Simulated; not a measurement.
# SrBi₂O₄: crystal structure

SrBi₂O₄, monoclinic, space group C2/m (No. 12), with a = 20.563 Å, b = 4.377 Å, c = 6.523 Å and β = 99.7°. This is the relaxed structure, by PBE.

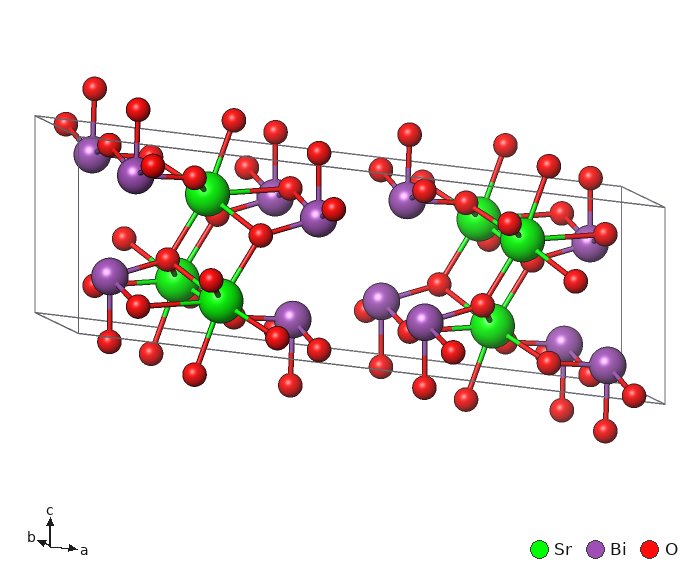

The frame is the conventional cell. Atoms beyond the cell are drawn where they complete the neighbours of those inside.

Around each Sr lie seven O, six at 2.51–2.68 Å and one at 2.86 Å. Each Bi has four O neighbours, 2.04–2.30 Å away. The bonds drawn link the atoms into layers; none run from one layer to the next.

The conventional cell holds 4 formula units in 578.8 Å³, which makes a density of 6.54 g/cm³. The run says nothing on whether this crystal structure is the stable one.

The run (cell relaxation, PBE, SrBi2O4, 14 atoms, k-mesh 6×6×4, cutoff 420 eV) took 8.8 min on 4 threads of Arm Neoverse V2, shared host.
